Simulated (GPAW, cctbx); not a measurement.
## Bonding in LiCl as X-rays see it

Aim: compute the bonding part of the density of LiCl, find which reflections carry it, and see how it biases an ordinary refinement.

**Measured cell.** a = 5.1419 Å at 300 K, by synchrotron powder X-ray diffraction, Rietveld refinement (“Pseudo-ternary LiBH4-LiCl-P2S5 system as structurally disordered bulk electrolyte for all-solid-state lithium batteries”, 2020, arxiv:2006.02360).

The structure was built from the rock-salt structure type, with a starting volume within about 10 % of a database entry's, and then relaxed; it need not be the stable form. All numbers below are calculated, apart from the measured values cited.

## 1. Find the equilibrium geometry

The density hangs on the geometry, so cell and atoms are relaxed first, with the symmetry held. The cutoff is set higher than for the density because stress converges slowly with plane waves.

Settings: GPAW 26.7.0, PBE, 670 eV, 5×5×5 k-points, Fermi–Dirac width 0.05 eV, BFGS to 0.03 eV/Å.

```text
cell
1.0
     0.000000000    2.672490692    2.672490692
     2.672490692    0.000000000    2.672490692
     2.672490692    2.672490692    0.000000000
Li Cl
1 1
Direct
0.000000000 0.000000000 0.000000000
0.500000000 0.500000000 0.500000000
```

```console
$ OMP_NUM_THREADS=1 mpirun -n 4 gpaw python run.py > gpaw.log
```

```text
BFGS:    0       -7.314512        0.334327
BFGS:    1       -7.319066        0.315161
BFGS:    2       -7.350178        0.058168
BFGS:    3       -7.351320        0.007428
cell  3.6475 3.6475 3.6475  60.00 60.00 60.00
volume 34.314 A^3, largest force 0.000 eV/A, largest stress 0.07 GPa
```

After 3 steps the volume has changed by -10.1 % and the energy by -0.037 eV; the largest stress left is 0.07 GPa. It took 9.6 s on 4 cores of Arm Neoverse V1 (shared host), peak memory 0.62 GiB.

Relaxed structure: Fm-3m (no. 225), a = 5.1584 Å, b = 5.1584 Å, c = 5.1584 Å, α = 90.00°, β = 90.00°, γ = 90.00°.

| atom | mult. | x | y | z |
| --- | --- | --- | --- | --- |
| Cl1 | 4 | 1/2 | 0 | 0 |
| Li1 | 4 | 0 | 0 | 0 |

The relaxed a is +0.3 % from the measured value; the calculation has no thermal expansion or zero-point motion.

## 2. Density and charge transfer

X-rays see the whole electron density, so the PAW density is rebuilt with its core regions. Subtracting spherical free atoms from the same code cancels the cores and leaves the deformation density Δρ, the part due to bonding.

Settings: PBE, 550 eV, 6×6×6 k-points, Fermi–Dirac width 0.05 eV; primitive cell of 2 atoms.

```console
$ OMP_NUM_THREADS=1 mpirun -n 4 gpaw python run.py > gpaw.log
```

```text
|iter:   1|       0s |   -7.337017 | -0.89 |       |
|iter:   2|       0s |   -7.336422 | -2.69 | -1.28 |
|iter:   3|       0s |   -7.341976 | -2.63 | -1.31 |
|iter:   4|       0s |   -7.345555 | -3.78 | -1.87 |
|iter:   5|       0s |   -7.345865c| -4.65 | -2.52 |
|iter:   6|       0s |   -7.345878c| -5.72 | -3.22 |
|iter:   7|       1s |   -7.345878c| -7.53c| -4.29c|
```

```text
grid (40, 40, 40)  electrons 20.000  moved by bonding 0.236 e
deformation density beyond 0.5 A of the nuclei: max 0.048, min -0.019 e/A^3
atom        x       y       z   Voronoi charge  moment
Cl1    0.5000  0.5000  0.5000     -0.167       0.00
Li2    0.0000  0.0000  0.0000      0.167       0.00
mean inner potential of superposed free atoms 11.533 V
total magnetic moment 0.000 muB
```

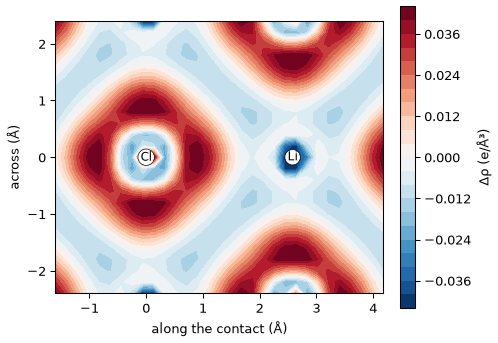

Deformation density in a plane through the shortest contact of the Cl atom at the origin; red gains electrons, blue loses them.

Cl gains most (-0.17 e) and Li loses most (+0.17 e), as electronegativity suggests. Such charges fall far short of formal ones, since overlapping free atoms already put density on their neighbours. Along the shortest contact from the Cl atom at the map's origin, Cl–Li at 2.58 Å, Δρ is +0.02 e/Å³ at the midpoint and highest, +0.05, 0.89 Å from Cl (points within 0.5 Å of a nucleus left out): little piles up between the atoms, as in an ionic contact (the run has a band gap). Point values carry grid noise of about 0.01 e/Å³. The run needed 7 iterations, 4.4 s.

## 3. Structure factors

The Fourier components of Δρ, added to those of the free atoms, give the static X-ray structure factors; the Mott–Bethe relation turns them into the Fourier components V of the potential that fast electrons feel.

```text
static structure factors of the conventional cell: F in electrons, V (Mott-Bethe) in volts
   h  k  l      d  |F| table  |F| free   |F| DFT   change   |V| free  |V| DFT  change %
   1  1  1  2.9782    44.672    44.727    45.232    0.505     3.339    3.189     -4.5
   0  2  0  2.5792    55.741    55.785    56.206    0.421     5.379    5.286     -1.7
   0  2  2  1.8238    46.635    46.689    46.509   -0.180     3.700    3.720      0.5
   1  3  1  1.5553    30.977    31.086    30.923   -0.163     2.013    2.026      0.7
   2  2  2  1.4891    41.641    41.668    41.418   -0.250     2.838    2.857      0.7
   0  4  0  1.2896    38.453    38.436    38.416   -0.020     2.308    2.309      0.0
   1  3  3  1.1834    26.960    27.005    26.943   -0.062     1.356    1.359      0.2
   0  4  2  1.1535    36.171    36.110    36.054   -0.056     1.950    1.952      0.1
   2  4  2  1.0530    34.378    34.287    34.234   -0.053     1.692    1.694      0.1
   1  5  1  0.9927    25.026    25.014    25.047    0.033     1.020    1.019     -0.1
   3  3  3  0.9927    25.026    25.014    25.015    0.001     1.020    1.020     -0.0
   0  4  4  0.9119    31.537    31.433    31.418   -0.014     1.349    1.349      0.0
```

The largest X-ray change is +0.51 e on 111, 1.1 % of |F|. For electrons V goes as (Z − F)/g², so a change of F counts against Z − F, which is small at low angle and wherever the atoms' terms cancel: |V| of 111 moves by -4.5 % (3.34 to 3.19 V) against +1.1 % in |F|. The last three rows change by 0.03 e or less, against 0.51 e at the top: the effect is concentrated at low angle. The tabulated Hartree–Fock atoms differ from the free DFT atoms by up to 0.11 e, so the choice of reference atom matters too.

## 4. Convergence

Cutoff and k-mesh: one is changed at a time, to find what the result needs.

| run | ΔF 111 (e) | ΔF 020 (e) | ΔF 222 (e) | q(Cl) (e) | moved (e) | time |
| --- | --- | --- | --- | --- | --- | --- |
| 550 eV 6×6×6 | +0.505 | +0.421 | -0.250 | -0.167 | 0.236 | 4.4 s |
| 250 eV 6×6×6 | +0.503 | +0.419 | -0.254 | -0.166 | 0.234 | 3.8 s |
| 350 eV 6×6×6 | +0.503 | +0.420 | -0.252 | -0.166 | 0.233 | 3.9 s |
| 750 eV 6×6×6 | +0.505 | +0.421 | -0.250 | -0.167 | 0.237 | 5 s |
| 550 eV 3×3×3 | +0.530 | +0.447 | -0.257 | -0.174 | 0.245 | 4 s |
| 550 eV 4×4×4 | +0.509 | +0.425 | -0.251 | -0.168 | 0.238 | 4.2 s |

Within 0.01 e of the base on all three: 250 eV 6×6×6, 350 eV 6×6×6, 550 eV 4×4×4 and 750 eV 6×6×6. The largest error, 0.026 e, comes with 550 eV 3×3×3. Times are from shared hosts.

## 5. What a spherical-atom refinement makes of it

Routine crystallography fits spherical atoms. To see the bias, intensities are simulated from tabulated atoms plus the DFT change ΔF, so that bonding alone can misfit (1138 reflections of the full sphere, merged to the counts below, to 0.5 Å, 0.5 % proportional noise plus counting noise, assumed isotropic U as listed, Δρ smeared by the mean U) and refined with cctbx over different ranges.

| range | data | R1 | GooF | U Cl1 (true 0.0058) | U Li1 (true 0.0084) | largest shift (Å) | Δρ max, min (e/Å³) |
| --- | --- | --- | --- | --- | --- | --- | --- |
| all data | 48 | 0.0024 | 1.94 | 0.0058 | 0.0087 | 0.0000 | 0.04, -0.03 |
| low resolution, d > 0.84 | 15 | 0.0035 | 3.33 | 0.0058 | 0.0086 | 0.0000 | 0.04, -0.03 |
| high order, d < 0.75 | 30 | 0.0014 | 0.86 | 0.0058 | 0.0087 | 0.0000 | 0.01, -0.02 |
| occupancies free, d > 0.7 | 22 | 0.0029 | 2.78 | 0.0057 | 0.0083 | 0.0000 | 0.04, -0.03 |

With all data GooF is 1.94, so the misfit of spherical atoms stands above the noise; the top residual peak lies 0.87 Å from Cl and 1.70 Å from Li. No U is off by more than 3 s.u. at low resolution. Symmetry fixes every coordinate, so the shifts are zero by construction. With Cl1 held at 1 and the scale free, the other occupancies refine to Li1 0.993(0.011), within three s.u. of full.

## 6. Answer

Bonding moves 0.24 e in the primitive cell of LiCl and changes the structure factors of the conventional cell in the table above by at most 0.51 e (111, 1.1 %). The shortest bond, Cl–Li, has Δρ = +0.02 e/Å³ at its midpoint, which with the charge transfer marks a mainly ionic contact. Within 0.01 e of the base on all three: 250 eV 6×6×6, 350 eV 6×6×6, 550 eV 4×4×4 and 750 eV 6×6×6. The largest error, 0.026 e, comes with 550 eV 3×3×3. With all data GooF is 1.94, so the misfit of spherical atoms stands above the noise. Limits: static density, frozen cores, no spin–orbit coupling.

[Outputs are excerpts: Python notices, other lines and further rows are left out; steps that failed or that the build refused (PBEsol, TPSS) are not shown.]

[Logs are printed without paths, hosts, clocks, repeated set-up lines and the standing remarks that a program may print on its own settings, such as how far it seeks lower states.]
